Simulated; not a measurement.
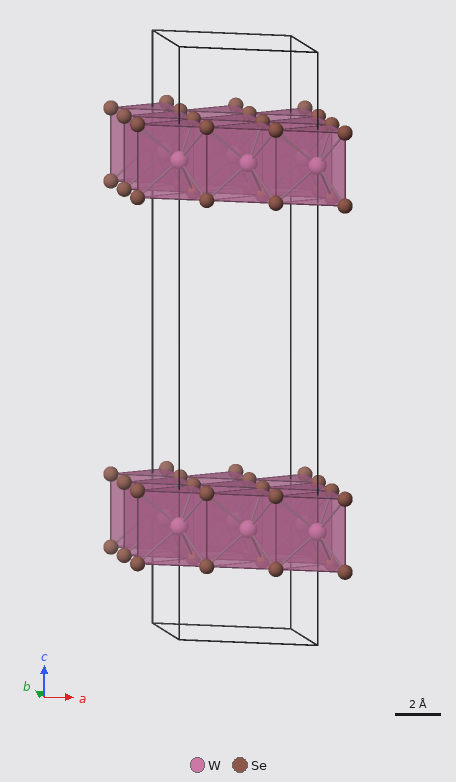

Fig. 1: The structure as given in the input (polyhedral view of the 2 × 2 repeat of the cell, with the vacuum cut short, seen slightly off an axis; polyhedra are completed across the faces of the cell). An atom can appear more than once, as a periodic image.

**Phonon calculation, with input and output: WSe₂ (part 1 of 2)**

WSe₂ (P-6m2, 6 atoms in the cell), computed with DFT r2SCAN, scalar-relativistic, plane waves, PAW, no spin polarisation.

The structure derives from a Materials Project entry. It belongs to a series of runs on one base structure; here: zone-centre modes of this cell by finite displacements.

Output
```
Engine: dft, x86_64-unknown-linux-gnu
Pseudopotentials: kind: paw
Pseudopotential: W, paw, valence charge 14, recommended cutoff 500 eV (meta_gga), W.paw
Pseudopotential: Se, paw, valence charge 16, recommended cutoff 500 eV (meta_gga), Se.paw
Functional definition: r2SCAN
  parameter k0 = 0.174
  parameter k1 = 0.065
  parameter a1 = 4.9479
  exchange = r2scan_x(k0 = k0, k1 = k1, a1 = a1)
  correlation = r2scan_c
Crystal: 6 atoms, lattice volume = 316.958 Å³
Basis set: ecut = 500 eV, 7957 PW (Γ), exchange–correlation on 125×125×1215 points (125 copies of the dense FFT grid, shifted against one another)
Bands: 56, of which v1, the nominal top of the filled ones, is band 46 counted from 1 (45 counted from 0)
Symmetry: 24 space group operations
k-points: 19 of 144 (time reversal used)
Non-local potential: W, projectors of the file, l = 0: 3, l = 1: 2, l = 2: 2, l = 3: 1
Non-local potential: Se, projectors of the file, l = 0: 2, l = 1: 2, l = 2: 3, l = 3: 1
PAW form: soft (Blöchl's): semilocal exchange-correlation on the pseudo side does not see the compensation charge
PAW frozen core: W, regenerated for the run's functional (the file was generated under x = pbe(κ = 0.804, μ = 0.2195149727645171), c = pbe(β = 0.06672455060314922))
PAW frozen core: Se, regenerated for the run's functional (the file was generated under x = pbe(κ = 0.804, μ = 0.2195149727645171), c = pbe(β = 0.06672455060314922))
PAW one-centre angular grid: W, 590 points (default); XC on 160 Gauss nodes
PAW one-centre angular grid: Se, 590 points (default); XC on 160 Gauss nodes
Initial density: superposition of atomic densities (neutral atoms: chi_scale 0, normalization atom), corrected by the library's trained network
Initial wavefunctions: pseudopotential atomic-orbital guess
Functional: x = r2scan, c = r2scan; τ floored in thin density (d = 2e-4 eV/Å³)
SCF iter   1: F=—  HF=-42710.557943 eV  |F-HF|=—  |Δ(HF+E_count)|=         —  Δρ=3.48e-3  dr2=1.95e-2  dr2_τ=8.85e-2  ethr=1.77e-3  ⟨swp⟩=9.7  Hψ=4426  notcnv=0  defer=2
preconditioner: auto → Resta (q_TF=auto, 2.220 Å⁻¹)  ε∞=2.8  [insulator: Δε(μ)=1.634 eV  Ē_g=9.293 eV  σ=0.050 eV  W_gap=1.00  n_scr=40 (ndim 8)  ℏωp=12.5 eV  f_vac=0.603  D(μ)=0.00/eV (n_scr^D=0)  ε∞_Penn≈2.8  vacuum switching on, ρ_ref=6.3e-3 e/Å³]
SCF iter   2: F=—  HF=-42710.675645 eV  |F-HF|=—  |Δ(HF+E_count)|=   1.18e-1  Δρ=2.22e-3  dr2=5.64e-3  dr2_τ=9.80e-4  ethr=2.12e-5  ⟨swp⟩=3.0  Hψ=2496  notcnv=0  defer=56
SCF iter   3: F=—  HF=-42710.684670 eV  |F-HF|=—  |Δ(HF+E_count)|=   9.03e-3  Δρ=9.10e-4  dr2=1.97e-3  dr2_τ=1.69e-4  ethr=6.13e-6  ⟨swp⟩=2.1  Hψ=1454  notcnv=0  defer=56
SCF iter   4: F=—  HF=-42710.686677 eV  |F-HF|=—  |Δ(HF+E_count)|=   2.01e-3  Δρ=3.28e-4  dr2=1.05e-3  dr2_τ=7.82e-5  ethr=2.14e-6  ⟨swp⟩=2.2  Hψ=1494  notcnv=0  defer=56
SCF iter   5: F=—  HF=-42710.686561 eV  |F-HF|=—  |Δ(HF+E_count)|=   1.17e-4  Δρ=7.64e-5  dr2=3.14e-5  dr2_τ=5.40e-7  ethr=1.14e-6  ⟨swp⟩=2.0  Hψ=1228  notcnv=0  defer=56
SCF iter   6: F=—  HF=-42710.686599 eV  |F-HF|=—  |Δ(HF+E_count)|=   3.85e-5  Δρ=1.69e-5  dr2=1.60e-6  dr2_τ=5.12e-8  ethr=3.41e-8  ⟨swp⟩=2.3  Hψ=1360  notcnv=0  defer=56
SCF iter   7: F=—  HF=-42710.686810 eV  |F-HF|=—  |Δ(HF+E_count)|=   2.11e-4  Δρ=4.65e-6  dr2=1.24e-7  dr2_τ=2.68e-9  ethr=1.74e-9  ⟨swp⟩=3.1  Hψ=1560  notcnv=0  defer=56
SCF iter   8: F=—  HF=-42710.686810 eV  |F-HF|=—  |Δ(HF+E_count)|=   3.88e-7  Δρ=1.23e-6  dr2=3.39e-9  dr2_τ=1.17e-9  ethr=1.34e-10  ⟨swp⟩=3.9  Hψ=2211  notcnv=0  defer=56
SCF iter   9: F=—  HF=-42710.686810 eV  |F-HF|=—  |Δ(HF+E_count)|=   6.00e-9  Δρ=6.32e-7  dr2=1.90e-9  dr2_τ=6.93e-11  ethr=1.09e-12  ⟨swp⟩=13.6  Hψ=5267  notcnv=0
SCF iter  10: F=-42710.686810 eV  HF=-42710.686810 eV  |F-HF|=2.91e-11  |Δ(HF+E_count)|=  7.13e-10  Δρ=6.87e-8  dr2=1.13e-11  dr2_τ=9.06e-13  ethr=1.09e-12  ⟨swp⟩=4.2  Hψ=3864  notcnv=0
SCF 1 converged in 10 iterations: F = -42710.686810 eV  dr2 = 1.13e-11
  greatest PAW one-centre occupation: 1.000 electrons in one spin orbital (limit 2), on the Se atom at site 5 (counted from 0), in its partial waves of l = 2
Initial density: handed on by an earlier stage of this run
Initial wavefunctions: those handed on with the density
iter 1 solved again at ethr=1.00e-12 eV; its pass at ethr=3.10e-3 eV (dr2=1.79e-11 eV) is discarded
SCF iter   1: F=—  HF=-42710.686810 eV  |F-HF|=—  |Δ(HF+E_count)|=         —  Δρ=6.84e-8  dr2=1.12e-11  dr2_τ=8.84e-13  ethr=1.00e-12  ⟨swp⟩=2.8  Hψ=4221  notcnv=0
preconditioner: auto → Resta (q_TF=auto, 2.220 Å⁻¹)  ε∞=2.8  [insulator: Δε(μ)=1.644 eV  Ē_g=9.285 eV  σ=0.050 eV  W_gap=1.00  n_scr=40 (ndim 8)  ℏωp=12.5 eV  f_vac=0.605  D(μ)=0.00/eV (n_scr^D=0)  ε∞_Penn≈2.8  vacuum switching on, ρ_ref=6.3e-3 e/Å³]
SCF iter   2: F=-42710.686810 eV  HF=-42710.686810 eV  |F-HF|=5.09e-11  |Δ(HF+E_count)|=  7.28e-12  Δρ=4.03e-8  dr2=4.31e-12  dr2_τ=1.36e-13  ethr=1.00e-12  ⟨swp⟩=3.9  Hψ=3013  notcnv=0
SCF 2 converged in 2 iterations: F = -42710.686810 eV  dr2 = 4.31e-12
Symmetry: 1 space group operations
k-points: 74 of 144 (time reversal used)
iter 1 solved again at ethr=9.18e-7 eV; its pass at ethr=3.10e-3 eV (dr2=8.44e-4 eV) is discarded
SCF iter   1: F=—  HF=-42710.682112 eV  |F-HF|=—  |Δ(HF+E_count)|=         —  Δρ=4.04e-4  dr2=1.17e-3  dr2_τ=4.39e-5  ethr=9.18e-7  ⟨swp⟩=3.2  Hψ=19994  notcnv=0  defer=103
preconditioner: auto → Resta (q_TF=auto, 2.220 Å⁻¹)  ε∞=2.8  [insulator: Δε(μ)=1.644 eV  Ē_g=9.287 eV  σ=0.050 eV  W_gap=1.00  n_scr=40 (ndim 8)  ℏωp=12.5 eV  f_vac=0.605  D(μ)=0.00/eV (n_scr^D=0)  ε∞_Penn≈2.8  vacuum switching on, ρ_ref=6.3e-3 e/Å³]
SCF iter   2: F=—  HF=-42710.682106 eV  |F-HF|=—  |Δ(HF+E_count)|=   6.12e-6  Δρ=2.54e-4  dr2=7.13e-4  dr2_τ=1.58e-5  ethr=9.18e-7  ⟨swp⟩=2.1  Hψ=5123  notcnv=0  defer=103
SCF iter   3: F=—  HF=-42710.682059 eV  |F-HF|=—  |Δ(HF+E_count)|=   4.75e-5  Δρ=1.52e-4  dr2=9.21e-5  dr2_τ=2.87e-6  ethr=7.75e-7  ⟨swp⟩=2.0  Hψ=4603  notcnv=0  defer=103
SCF iter   4: F=—  HF=-42710.682076 eV  |F-HF|=—  |Δ(HF+E_count)|=   1.79e-5  Δρ=6.00e-5  dr2=4.30e-5  dr2_τ=6.39e-7  ethr=1.00e-7  ⟨swp⟩=2.0  Hψ=5231  notcnv=0  defer=103
SCF iter   5: F=—  HF=-42710.682074 eV  |F-HF|=—  |Δ(HF+E_count)|=   2.09e-6  Δρ=2.16e-5  dr2=9.90e-7  dr2_τ=3.96e-8  ethr=4.68e-8  ⟨swp⟩=2.0  Hψ=4448  notcnv=0  defer=103
SCF iter   6: F=—  HF=-42710.682283 eV  |F-HF|=—  |Δ(HF+E_count)|=   2.09e-4  Δρ=5.10e-6  dr2=8.06e-8  dr2_τ=8.37e-9  ethr=1.08e-9  ⟨swp⟩=2.9  Hψ=6068  notcnv=0  defer=103
SCF iter   7: F=—  HF=-42710.682283 eV  |F-HF|=—  |Δ(HF+E_count)|=   5.14e-8  Δρ=1.91e-6  dr2=1.95e-8  dr2_τ=1.41e-9  ethr=8.77e-11  ⟨swp⟩=2.2  Hψ=6797  notcnv=0  defer=103
SCF iter   8: F=—  HF=-42710.682283 eV  |F-HF|=—  |Δ(HF+E_count)|=   7.39e-9  Δρ=1.24e-6  dr2=1.26e-8  dr2_τ=1.04e-9  ethr=2.12e-11  ⟨swp⟩=2.6  Hψ=5511  notcnv=0  defer=103
SCF iter   9: F=—  HF=-42710.682283 eV  |F-HF|=—  |Δ(HF+E_count)|=  8.73e-10  Δρ=4.50e-7  dr2=1.30e-9  dr2_τ=1.82e-11  ethr=1.37e-11  ⟨swp⟩=2.0  Hψ=4906  notcnv=0  defer=103
SCF iter  10: F=—  HF=-42710.682283 eV  |F-HF|=—  |Δ(HF+E_count)|=  7.13e-10  Δρ=1.35e-7  dr2=1.26e-10  dr2_τ=1.49e-12  ethr=1.41e-12  ⟨swp⟩=2.4  Hψ=6139  notcnv=0  defer=107
SCF iter  11: F=-42710.682283 eV  HF=-42710.682283 eV  |F-HF|=5.82e-11  |Δ(HF+E_count)|=  8.73e-11  Δρ=3.19e-8  dr2=8.49e-12  dr2_τ=8.37e-14  ethr=1.00e-12  ⟨swp⟩=5.9  Hψ=14461  notcnv=0
SCF 3 converged in 11 iterations: F = -42710.682283 eV  dr2 = 8.49e-12
  greatest PAW one-centre occupation: 1.000 electrons in one spin orbital (limit 2), on the Se atom at site 2 (counted from 0), in its partial waves of l = 2
Symmetry: 2 space group operations
k-points: 43 of 144 (time reversal used)
iter 1 solved again at ethr=4.92e-7 eV; its pass at ethr=3.10e-3 eV (dr2=4.53e-4 eV) is discarded
SCF iter   1: F=—  HF=-42710.684320 eV  |F-HF|=—  |Δ(HF+E_count)|=         —  Δρ=2.87e-4  dr2=4.10e-4  dr2_τ=2.45e-5  ethr=4.92e-7  ⟨swp⟩=3.3  Hψ=10755  notcnv=0  defer=83
preconditioner: auto → Resta (q_TF=auto, 2.220 Å⁻¹)  ε∞=2.8  [insulator: Δε(μ)=1.635 eV  Ē_g=9.276 eV  σ=0.050 eV  W_gap=1.00  n_scr=40 (ndim 8)  ℏωp=12.5 eV  f_vac=0.604  D(μ)=0.00/eV (n_scr^D=0)  ε∞_Penn≈2.8  vacuum switching on, ρ_ref=6.2e-3 e/Å³]
SCF iter   2: F=—  HF=-42710.684326 eV  |F-HF|=—  |Δ(HF+E_count)|=   5.31e-6  Δρ=1.63e-4  dr2=2.06e-4  dr2_τ=6.87e-6  ethr=4.45e-7  ⟨swp⟩=2.0  Hψ=2915  notcnv=0  defer=83
SCF iter   3: F=—  HF=-42710.684322 eV  |F-HF|=—  |Δ(HF+E_count)|=   3.65e-6  Δρ=9.40e-5  dr2=6.76e-5  dr2_τ=1.40e-6  ethr=2.23e-7  ⟨swp⟩=2.0  Hψ=2733  notcnv=0  defer=83
SCF iter   4: F=—  HF=-42710.684328 eV  |F-HF|=—  |Δ(HF+E_count)|=   5.73e-6  Δρ=3.84e-5  dr2=1.23e-5  dr2_τ=2.99e-7  ethr=7.35e-8  ⟨swp⟩=2.0  Hψ=2664  notcnv=0  defer=83
SCF iter   5: F=—  HF=-42710.684330 eV  |F-HF|=—  |Δ(HF+E_count)|=   2.35e-6  Δρ=1.39e-5  dr2=4.04e-7  dr2_τ=2.35e-8  ethr=1.33e-8  ⟨swp⟩=2.0  Hψ=2966  notcnv=0  defer=83
SCF iter   6: F=—  HF=-42710.684536 eV  |F-HF|=—  |Δ(HF+E_count)|=   2.06e-4  Δρ=4.37e-6  dr2=8.79e-8  dr2_τ=7.85e-9  ethr=4.39e-10  ⟨swp⟩=2.4  Hψ=4307  notcnv=0  defer=83
SCF iter   7: F=—  HF=-42710.684536 eV  |F-HF|=—  |Δ(HF+E_count)|=   3.00e-8  Δρ=2.12e-6  dr2=3.93e-8  dr2_τ=2.56e-9  ethr=9.55e-11  ⟨swp⟩=2.3  Hψ=3037  notcnv=0  defer=83
SCF iter   8: F=—  HF=-42710.684536 eV  |F-HF|=—  |Δ(HF+E_count)|=   1.33e-9  Δρ=6.87e-7  dr2=1.66e-9  dr2_τ=9.59e-11  ethr=4.27e-11  ⟨swp⟩=2.0  Hψ=2834  notcnv=0  defer=83
SCF iter   9: F=—  HF=-42710.684536 eV  |F-HF|=—  |Δ(HF+E_count)|=   2.84e-9  Δρ=2.23e-7  dr2=2.77e-10  dr2_τ=9.31e-12  ethr=1.81e-12  ⟨swp⟩=3.0  Hψ=4136  notcnv=0  defer=83
SCF iter  10: F=-42710.684536 eV  HF=-42710.684536 eV  |F-HF|=0.00e0  |Δ(HF+E_count)|=  7.13e-10  Δρ=6.33e-8  dr2=2.09e-11  dr2_τ=6.71e-13  ethr=1.00e-12  ⟨swp⟩=6.0  Hψ=9334  notcnv=0
SCF 4 converged in 10 iterations: F = -42710.684536 eV  dr2 = 2.09e-11
  greatest PAW one-centre occupation: 1.000 electrons in one spin orbital (limit 2), on the Se atom at site 4 (counted from 0), in its partial waves of l = 2
iter 1 solved again at ethr=2.18e-9 eV; its pass at ethr=3.10e-3 eV (dr2=2.01e-6 eV) is discarded
```

The r2SCAN phonon run behind this took 4.2 min (wall time) on 2 threads of virtual AMD Turin (Zen 5), with a peak memory of 2.3 GiB. Launch command: `dft run input.yaml --threads 2 --pin off --max-ram 5120MiB --backend cpu --events-out ev --progress --plain --runs-dir out`. The host was shared, so the time is rough. The program was a development build.
